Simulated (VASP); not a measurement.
# Infrared spectrum of AgI from first principles

AgI in the hexagonal space group P6₃mc; a = 4.486 Å and c = 7.342 Å. The modes were computed with LDA in VASP, at the computed lattice constants. Each line is drawn with a width of 4 cm⁻¹, chosen for the plot; the lines are those of transverse modes, and the longitudinal ones of polar modes lie higher.

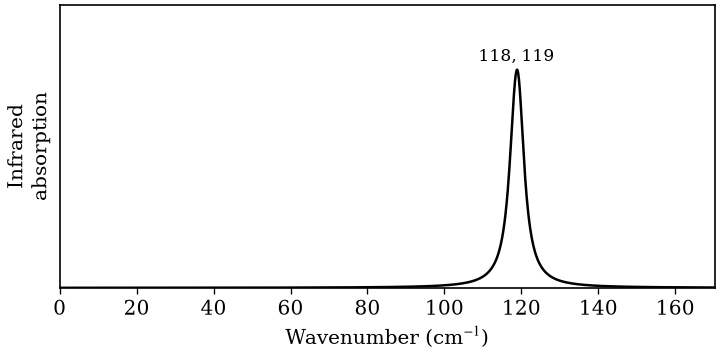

Of the 12 modes at the zone centre three are acoustic. The other 9 lie at six frequencies. The strongest infrared line is the one at 119.2 cm⁻¹.

```
frequency (cm⁻¹)  modes  infrared (strongest = 100)
            19.8      2                           0
            83.8      1                           0
           118.2      1                          54
           119.2      2                         100
           124.4      2                           0
           134.2      1                           0
```

Measured cost: 13 min on 8 MPI ranks of AMD EPYC 7R43 (Zen 3), shared host (VASP, DFPT phonons and dielectric response, LDA, AgI, 4 atoms, k-mesh 10×10×6, cutoff 500 eV).
